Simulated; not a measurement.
## CH$_{9}$BOSi: geometry relaxation (part 1 of 2)

The run: geometry relaxation of CH$_{9}$BOSi. Method and program: RKS PBE0-D4/def2-TZVP.

The geometry is a transition state displaced along its imaginary mode. The reaction was set up to form B1–O6 and C2–H5 and to break B1–C2 and H5–O6 (atoms counted from 1 in the order of the input); sticks are drawn by distance alone. Figures and captions count atoms from 1; the log counts them from 0 in places.

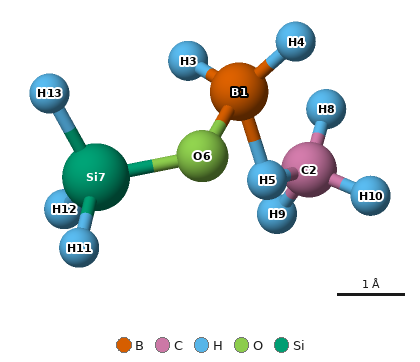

Figure 1. The input geometry (ball-and-stick view, seen at a tilt; atoms are numbered from 1 in the order of the input). Bond lengths as drawn: B–H 1.20 to 1.41 Å, B–O 1.48 Å, C–H 1.07 to 1.10 Å, H–Si 1.48 to 1.50 Å and O–Si 1.63 Å.

Input
```yaml
crystal:
  periodic: [false, false, false]
  atoms:
    - {symbol: B, position_ang: [-0.196295, -0.718661, 0.604307]}
    - {symbol: C, position_ang: [-0.895045, 0.929659, 1.239377]}
    - {symbol: H, position_ang: [-1.089790, -1.128358, -0.086186]}
    - {symbol: H, position_ang: [0.007203, -1.314366, 1.646481]}
    - {symbol: H, position_ang: [-0.023700, 0.674767, 0.664974]}
    - {symbol: O, position_ang: [1.017970, -0.232527, -0.087804]}
    - {symbol: Si, position_ang: [1.135883, -0.358562, -1.704003]}
    - {symbol: H, position_ang: [-1.704832, 0.310403, 1.665419]}
    - {symbol: H, position_ang: [-1.378907, 1.612006, 0.551950]}
    - {symbol: H, position_ang: [-0.401277, 1.421525, 2.067665]}
    - {symbol: H, position_ang: [2.405728, 0.280574, -2.126793]}
    - {symbol: H, position_ang: [-0.003639, 0.325529, -2.395721]}
    - {symbol: H, position_ang: [1.126800, -1.801990, -2.039666]}
basis:
  gaussian: {orbitals: def2-TZVP}
hamiltonian: {xc: pbe0, dispersion: d4}
relax: {f_tol: 0.005, max_steps: 200}
```

Hardware: 4 threads of Arm Neoverse N1, 23 GiB of memory available, shared host.

Run as:
```bash
dft run in.yaml --threads 4 --pin off --events-out ev --progress --plain --max-ram 9574MiB
```

What the program printed
```
Functional definition: PBE0
  name "PBE0"
  cite "Adamo & Barone, J. Chem. Phys. 110, 6158 (1999) doi:10.1063/1.478522"
  cite "Perdew, Burke & Ernzerhof, Phys. Rev. Lett. 77, 3865 (1996) doi:10.1103/PhysRevLett.77.3865"
  parent pbe
  parameter a = 0.25
  parameter kappa = 0.804
  parameter beta = 0.06672455060314922
  exchange = (1 - a)*pbe_x(kappa = kappa, mu = beta*pi^2/3) + a*exact_x
  correlation = pbe_c(beta = beta)
1164 factors; their error is unknown
mean field evaluation 1: about -11771.2165 eV, gradient 6.1e1 eV
mean field evaluation 2: about -11763.7791 eV, gradient 8.7e1 eV
mean field evaluation 4: about -11778.3842 eV, gradient 3.8e0 eV
mean field evaluation 8: about -11778.4163 eV, gradient 1.4e-2 eV
mean field evaluation 16: about -11778.4471 eV, gradient 1.4e-5 eV
mean field -11778.44713372 eV, -432.8499484461 hartree, gradient 1.4e-5 eV, S^2 0.000000; 0 other end points of the search recorded, 0 dependent functions left out
the calculation of the forces begins
reference -11778.44716883 eV, -432.8499497364 hartree; 21, 21 occupied and 163, 163 virtual orbitals, 1164 factors
relax step   1: F+E_penalty+E_count = -11778.63720718 eV  Δ(F+E_penalty+E_count) = +0.000e0 eV  max|allowed force component| = 2.417e0 eV/Å  Δτ_max = 0.0000 Å  (27 SCF iters, accepted)
these checks for a lower state are left out or cut short: starts, cluster_reference, orbital_swaps, neighbouring_geometries, increment
1164 factors; their error is unknown
mean field -11778.80805456 eV, -432.8632120423 hartree, gradient 5.5e-6 eV, S^2 0.000000; 0 other end points of the search recorded, 0 dependent functions left out
the calculation of the forces begins
reference -11778.80809011 eV, -432.8632133488 hartree; 21, 21 occupied and 163, 163 virtual orbitals, 1164 factors
relax step   2: F+E_penalty+E_count = -11778.99396727 eV  Δ(F+E_penalty+E_count) = -3.568e-1 eV  max|allowed force component| = 1.248e0 eV/Å  Δτ_max = 0.1553 Å  (29 SCF iters, accepted)
[... from here on the SCF iterations and repeated set-up lines of each step are left out, up to the last step ...]
relax step   3: F+E_penalty+E_count = -11779.46831102 eV  Δ(F+E_penalty+E_count) = -4.743e-1 eV  max|allowed force component| = 1.020e0 eV/Å  Δτ_max = 0.1998 Å  (36 SCF iters, accepted)
relax step   4: F+E_penalty+E_count = -11779.82537893 eV  Δ(F+E_penalty+E_count) = -3.571e-1 eV  max|allowed force component| = 7.148e-1 eV/Å  Δτ_max = 0.1944 Å  (36 SCF iters, accepted)
relax step   5: F+E_penalty+E_count = -11780.03471327 eV  Δ(F+E_penalty+E_count) = -2.093e-1 eV  max|allowed force component| = 3.520e-1 eV/Å  Δτ_max = 0.1950 Å  (29 SCF iters, accepted)
relax step   6: F+E_penalty+E_count = -11780.07766175 eV  Δ(F+E_penalty+E_count) = -4.295e-2 eV  max|allowed force component| = 6.764e-1 eV/Å  Δτ_max = 0.1950 Å  (29 SCF iters, accepted)
relax step   7: F+E_penalty+E_count = -11780.12488402 eV  Δ(F+E_penalty+E_count) = -4.722e-2 eV  max|allowed force component| = 4.295e-1 eV/Å  Δτ_max = 0.1495 Å  (29 SCF iters, accepted)
relax step   8: F+E_penalty+E_count = -11780.14346870 eV  Δ(F+E_penalty+E_count) = -1.858e-2 eV  max|allowed force component| = 1.414e-1 eV/Å  Δτ_max = 0.2000 Å  (29 SCF iters, accepted)
relax step   9: F+E_penalty+E_count = -11780.14492087 eV  Δ(F+E_penalty+E_count) = -1.452e-3 eV  max|allowed force component| = 1.127e-1 eV/Å  Δτ_max = 0.0505 Å  (29 SCF iters, accepted)
relax step  10: F+E_penalty+E_count = -11780.14871852 eV  Δ(F+E_penalty+E_count) = -3.798e-3 eV  max|allowed force component| = 9.634e-2 eV/Å  Δτ_max = 0.1286 Å  (29 SCF iters, accepted)
relax step  11: F+E_penalty+E_count = -11780.15041911 eV  Δ(F+E_penalty+E_count) = -1.701e-3 eV  max|allowed force component| = 1.056e-1 eV/Å  Δτ_max = 0.0894 Å  (29 SCF iters, accepted)
relax step  12: F+E_penalty+E_count = -11780.15121199 eV  Δ(F+E_penalty+E_count) = -7.929e-4 eV  max|allowed force component| = 1.163e-1 eV/Å  Δτ_max = 0.0678 Å  (30 SCF iters, accepted)
relax step  13: F+E_penalty+E_count = -11780.15224431 eV  Δ(F+E_penalty+E_count) = -1.032e-3 eV  max|allowed force component| = 9.234e-2 eV/Å  Δτ_max = 0.0604 Å  (30 SCF iters, accepted)
relax step  14: F+E_penalty+E_count = -11780.15366399 eV  Δ(F+E_penalty+E_count) = -1.420e-3 eV  max|allowed force component| = 6.640e-2 eV/Å  Δτ_max = 0.0528 Å  (29 SCF iters, accepted)
relax step  15: F+E_penalty+E_count = -11780.15488684 eV  Δ(F+E_penalty+E_count) = -1.223e-3 eV  max|allowed force component| = 1.688e-1 eV/Å  Δτ_max = 0.1181 Å  (29 SCF iters, accepted)
relax step  16: F+E_penalty+E_count = -11780.15610988 eV  Δ(F+E_penalty+E_count) = -1.223e-3 eV  max|allowed force component| = 1.081e-1 eV/Å  Δτ_max = 0.0195 Å  (31 SCF iters, accepted)
relax step  17: F+E_penalty+E_count = -11780.15802818 eV  Δ(F+E_penalty+E_count) = -1.918e-3 eV  max|allowed force component| = 6.230e-2 eV/Å  Δτ_max = 0.0587 Å  (29 SCF iters, accepted)
relax step  18: F+E_penalty+E_count = -11780.15751246 eV  Δ(F+E_penalty+E_count) = +5.157e-4 eV  max|allowed force component| = 2.685e-1 eV/Å  Δτ_max = 0.1411 Å  (29 SCF iters, rejected (line search))
relax step  19: F+E_penalty+E_count = -11780.15884935 eV  Δ(F+E_penalty+E_count) = -8.212e-4 eV  max|allowed force component| = 1.041e-1 eV/Å  Δτ_max = 0.0452 Å  (31 SCF iters, accepted)
relax step  20: F+E_penalty+E_count = -11780.15943183 eV  Δ(F+E_penalty+E_count) = -5.825e-4 eV  max|allowed force component| = 2.040e-1 eV/Å  Δτ_max = 0.0973 Å  (30 SCF iters, accepted)
relax step  21: F+E_penalty+E_count = -11780.16237047 eV  Δ(F+E_penalty+E_count) = -2.939e-3 eV  max|allowed force component| = 1.303e-1 eV/Å  Δτ_max = 0.1187 Å  (29 SCF iters, accepted)
relax step  22: F+E_penalty+E_count = -11780.16421963 eV  Δ(F+E_penalty+E_count) = -1.849e-3 eV  max|allowed force component| = 8.162e-2 eV/Å  Δτ_max = 0.0208 Å  (31 SCF iters, accepted)
relax step  23: F+E_penalty+E_count = -11780.16613762 eV  Δ(F+E_penalty+E_count) = -1.918e-3 eV  max|allowed force component| = 6.076e-2 eV/Å  Δτ_max = 0.0517 Å  (30 SCF iters, accepted)
relax step  24: F+E_penalty+E_count = -11780.16907411 eV  Δ(F+E_penalty+E_count) = -2.936e-3 eV  max|allowed force component| = 7.882e-2 eV/Å  Δτ_max = 0.1169 Å  (29 SCF iters, accepted)
relax step  25: F+E_penalty+E_count = -11780.17084700 eV  Δ(F+E_penalty+E_count) = -1.773e-3 eV  max|allowed force component| = 1.440e-1 eV/Å  Δτ_max = 0.1956 Å  (29 SCF iters, accepted)
relax step  26: F+E_penalty+E_count = -11780.17390187 eV  Δ(F+E_penalty+E_count) = -3.055e-3 eV  max|allowed force component| = 7.121e-2 eV/Å  Δτ_max = 0.0221 Å  (31 SCF iters, accepted)
relax step  27: F+E_penalty+E_count = -11780.17507620 eV  Δ(F+E_penalty+E_count) = -1.174e-3 eV  max|allowed force component| = 4.229e-2 eV/Å  Δτ_max = 0.0657 Å  (30 SCF iters, accepted)
relax step  28: F+E_penalty+E_count = -11780.17234375 eV  Δ(F+E_penalty+E_count) = +2.732e-3 eV  max|allowed force component| = 3.415e-1 eV/Å  Δτ_max = 0.1407 Å  (29 SCF iters, rejected (line search))
relax step  29: F+E_penalty+E_count = -11780.17685412 eV  Δ(F+E_penalty+E_count) = -1.778e-3 eV  max|allowed force component| = 1.861e-2 eV/Å  Δτ_max = 0.0686 Å  (29 SCF iters, accepted)
relax step  30: F+E_penalty+E_count = -11780.17873107 eV  Δ(F+E_penalty+E_count) = -1.877e-3 eV  max|allowed force component| = 3.148e-2 eV/Å  Δτ_max = 0.0991 Å  (29 SCF iters, accepted)
relax step  31: F+E_penalty+E_count = -11780.18023493 eV  Δ(F+E_penalty+E_count) = -1.504e-3 eV  max|allowed force component| = 8.904e-2 eV/Å  Δτ_max = 0.1468 Å  (29 SCF iters, accepted)
relax step  32: F+E_penalty+E_count = -11780.18126969 eV  Δ(F+E_penalty+E_count) = -1.035e-3 eV  max|allowed force component| = 5.075e-2 eV/Å  Δτ_max = 0.0477 Å  (30 SCF iters, accepted)
relax step  33: F+E_penalty+E_count = -11780.18240569 eV  Δ(F+E_penalty+E_count) = -1.136e-3 eV  max|allowed force component| = 4.116e-2 eV/Å  Δτ_max = 0.0964 Å  (29 SCF iters, accepted)
relax step  34: F+E_penalty+E_count = -11780.18215382 eV  Δ(F+E_penalty+E_count) = +2.519e-4 eV  max|allowed force component| = 9.835e-2 eV/Å  Δτ_max = 0.0734 Å  (29 SCF iters, rejected (line search))
relax step  35: F+E_penalty+E_count = -11780.18262254 eV  Δ(F+E_penalty+E_count) = -2.169e-4 eV  max|allowed force component| = 5.234e-2 eV/Å  Δτ_max = 0.0352 Å  (30 SCF iters, accepted)
relax step  36: F+E_penalty+E_count = -11780.18300378 eV  Δ(F+E_penalty+E_count) = -3.812e-4 eV  max|allowed force component| = 2.593e-2 eV/Å  Δτ_max = 0.0438 Å  (29 SCF iters, accepted)
relax step  37: F+E_penalty+E_count = -11780.18318016 eV  Δ(F+E_penalty+E_count) = -1.764e-4 eV  max|allowed force component| = 2.199e-2 eV/Å  Δτ_max = 0.0356 Å  (29 SCF iters, accepted)
relax step  38: F+E_penalty+E_count = -11780.18330266 eV  Δ(F+E_penalty+E_count) = -1.225e-4 eV  max|allowed force component| = 3.408e-2 eV/Å  Δτ_max = 0.0317 Å  (29 SCF iters, accepted)
relax step  39: F+E_penalty+E_count = -11780.18338654 eV  Δ(F+E_penalty+E_count) = -8.388e-5 eV  max|allowed force component| = 2.935e-2 eV/Å  Δτ_max = 0.0203 Å  (30 SCF iters, accepted)
relax step  40: F+E_penalty+E_count = -11780.18346149 eV  Δ(F+E_penalty+E_count) = -7.495e-5 eV  max|allowed force component| = 1.134e-2 eV/Å  Δτ_max = 0.0218 Å  (30 SCF iters, accepted)
relax step  41: F+E_penalty+E_count = -11780.18349338 eV  Δ(F+E_penalty+E_count) = -3.189e-5 eV  max|allowed force component| = 1.571e-2 eV/Å  Δτ_max = 0.0270 Å  (29 SCF iters, accepted)
relax step  42: F+E_penalty+E_count = -11780.18350597 eV  Δ(F+E_penalty+E_count) = -1.259e-5 eV  max|allowed force component| = 3.269e-2 eV/Å  Δτ_max = 0.0384 Å  (29 SCF iters, accepted)
relax step  43: F+E_penalty+E_count = -11780.18359500 eV  Δ(F+E_penalty+E_count) = -8.904e-5 eV  max|allowed force component| = 2.247e-2 eV/Å  Δτ_max = 0.0119 Å  (31 SCF iters, accepted)
relax step  44: F+E_penalty+E_count = -11780.18366723 eV  Δ(F+E_penalty+E_count) = -7.223e-5 eV  max|allowed force component| = 8.186e-3 eV/Å  Δτ_max = 0.0141 Å  (30 SCF iters, accepted)
relax step  45: F+E_penalty+E_count = -11780.18378635 eV  Δ(F+E_penalty+E_count) = -1.191e-4 eV  max|allowed force component| = 1.413e-2 eV/Å  Δτ_max = 0.0415 Å  (29 SCF iters, accepted)
relax step  46: F+E_penalty+E_count = -11780.17875870 eV  Δ(F+E_penalty+E_count) = +5.028e-3 eV  max|allowed force component| = 3.277e-1 eV/Å  Δτ_max = 0.1504 Å  (29 SCF iters, rejected (line search))
relax step  47: F+E_penalty+E_count = -11780.18381268 eV  Δ(F+E_penalty+E_count) = -2.634e-5 eV  max|allowed force component| = 9.737e-3 eV/Å  Δτ_max = 0.0058 Å  (23 SCF iters, accepted)
relax step  48: F+E_penalty+E_count = -11780.18391276 eV  Δ(F+E_penalty+E_count) = -1.001e-4 eV  max|allowed force component| = 9.919e-3 eV/Å  Δτ_max = 0.0337 Å  (29 SCF iters, accepted)
relax step  49: F+E_penalty+E_count = -11780.18347258 eV  Δ(F+E_penalty+E_count) = +4.402e-4 eV  max|allowed force component| = 1.165e-1 eV/Å  Δτ_max = 0.0894 Å  (29 SCF iters, rejected (line search))
relax step  50: F+E_penalty+E_count = -11780.18404450 eV  Δ(F+E_penalty+E_count) = -1.317e-4 eV  max|allowed force component| = 9.939e-3 eV/Å  Δτ_max = 0.0301 Å  (29 SCF iters, accepted)
relax step  51: F+E_penalty+E_count = -11780.18389930 eV  Δ(F+E_penalty+E_count) = +1.452e-4 eV  max|allowed force component| = 9.523e-2 eV/Å  Δτ_max = 0.0739 Å  (29 SCF iters, rejected (line search))
relax step  52: F+E_penalty+E_count = -11780.18418314 eV  Δ(F+E_penalty+E_count) = -1.386e-4 eV  max|allowed force component| = 2.409e-2 eV/Å  Δτ_max = 0.0364 Å  (29 SCF iters, accepted)
relax step  53: F+E_penalty+E_count = -11780.18422912 eV  Δ(F+E_penalty+E_count) = -4.598e-5 eV  max|allowed force component| = 4.450e-2 eV/Å  Δτ_max = 0.0373 Å  (29 SCF iters, accepted)
relax step  54: F+E_penalty+E_count = -11780.18434818 eV  Δ(F+E_penalty+E_count) = -1.191e-4 eV  max|allowed force component| = 6.782e-2 eV/Å  Δτ_max = 0.0548 Å  (29 SCF iters, accepted)
relax step  55: F+E_penalty+E_count = -11780.18460026 eV  Δ(F+E_penalty+E_count) = -2.521e-4 eV  max|allowed force component| = 2.273e-2 eV/Å  Δτ_max = 0.0057 Å  (31 SCF iters, accepted)
relax step  56: F+E_penalty+E_count = -11780.18470349 eV  Δ(F+E_penalty+E_count) = -1.032e-4 eV  max|allowed force component| = 1.219e-3 eV/Å  Δτ_max = 0.0160 Å  (30 SCF iters, accepted)
relax step  57: F+E_penalty+E_count = -11780.18489069 eV  Δ(F+E_penalty+E_count) = -1.872e-4 eV  max|allowed force component| = 2.795e-2 eV/Å  Δτ_max = 0.0572 Å  (29 SCF iters, accepted)
relax step  58: F+E_penalty+E_count = -11780.17383413 eV  Δ(F+E_penalty+E_count) = +1.106e-2 eV  max|allowed force component| = 4.572e-1 eV/Å  Δτ_max = 0.1950 Å  (28 SCF iters, rejected (line search))
relax step  59: F+E_penalty+E_count = -11780.18500733 eV  Δ(F+E_penalty+E_count) = -1.166e-4 eV  max|allowed force component| = 1.661e-2 eV/Å  Δτ_max = 0.0204 Å  (31 SCF iters, accepted)
relax step  60: F+E_penalty+E_count = -11780.18513186 eV  Δ(F+E_penalty+E_count) = -1.245e-4 eV  max|allowed force component| = 1.227e-2 eV/Å  Δτ_max = 0.0343 Å  (30 SCF iters, accepted)
relax step  61: F+E_penalty+E_count = -11780.18130594 eV  Δ(F+E_penalty+E_count) = +3.826e-3 eV  max|allowed force component| = 2.668e-1 eV/Å  Δτ_max = 0.1463 Å  (28 SCF iters, rejected (line search))
relax step  62: F+E_penalty+E_count = -11780.18490077 eV  Δ(F+E_penalty+E_count) = +2.311e-4 eV  max|allowed force component| = 9.536e-2 eV/Å  Δτ_max = 0.0040 Å  (32 SCF iters, rejected (line search))
relax step  63: F+E_penalty+E_count = -11780.18514423 eV  Δ(F+E_penalty+E_count) = -1.236e-5 eV  max|allowed force component| = 2.381e-3 eV/Å  Δτ_max = 0.0020 Å  (22 SCF iters, accepted)
relax step  64: F+E_penalty+E_count = -11780.18519193 eV  Δ(F+E_penalty+E_count) = -4.771e-5 eV  max|allowed force component| = 7.768e-3 eV/Å  Δτ_max = 0.0157 Å  (32 SCF iters, accepted)
relax step  65: F+E_penalty+E_count = -11780.18444697 eV  Δ(F+E_penalty+E_count) = +7.450e-4 eV  max|allowed force component| = 1.219e-1 eV/Å  Δτ_max = 0.0994 Å  (30 SCF iters, rejected (line search))
relax step  66: F+E_penalty+E_count = -11780.18203515 eV  Δ(F+E_penalty+E_count) = +3.157e-3 eV  max|allowed force component| = 2.725e-1 eV/Å  Δτ_max = 0.0111 Å  (32 SCF iters, rejected (line search))
relax step  67: F+E_penalty+E_count = -11780.18521102 eV  Δ(F+E_penalty+E_count) = -1.909e-5 eV  max|allowed force component| = 3.720e-3 eV/Å  Δτ_max = 0.0055 Å  (22 SCF iters, accepted)
relax step  68: F+E_penalty+E_count = -11780.18528455 eV  Δ(F+E_penalty+E_count) = -7.353e-5 eV  max|allowed force component| = 3.199e-2 eV/Å  Δτ_max = 0.0543 Å  (29 SCF iters, accepted)
relax step  69: F+E_penalty+E_count = -11780.18533949 eV  Δ(F+E_penalty+E_count) = -5.494e-5 eV  max|allowed force component| = 1.061e-2 eV/Å  Δτ_max = 0.0016 Å  (22 SCF iters, accepted)
relax step  70: F+E_penalty+E_count = -11780.18533950 eV  Δ(F+E_penalty+E_count) = -9.541e-9 eV  max|allowed force component| = 1.061e-2 eV/Å  Δτ_max = 0.0000 Å  (16 SCF iters, accepted)
relax step  71: F+E_penalty+E_count = -11780.18538561 eV  Δ(F+E_penalty+E_count) = -4.612e-5 eV  max|allowed force component| = 5.751e-3 eV/Å  Δτ_max = 0.0227 Å  (31 SCF iters, accepted)
relax step  72: F+E_penalty+E_count = -11780.18535230 eV  Δ(F+E_penalty+E_count) = +3.331e-5 eV  max|allowed force component| = 4.713e-2 eV/Å  Δτ_max = 0.0683 Å  (30 SCF iters, rejected (line search))
```
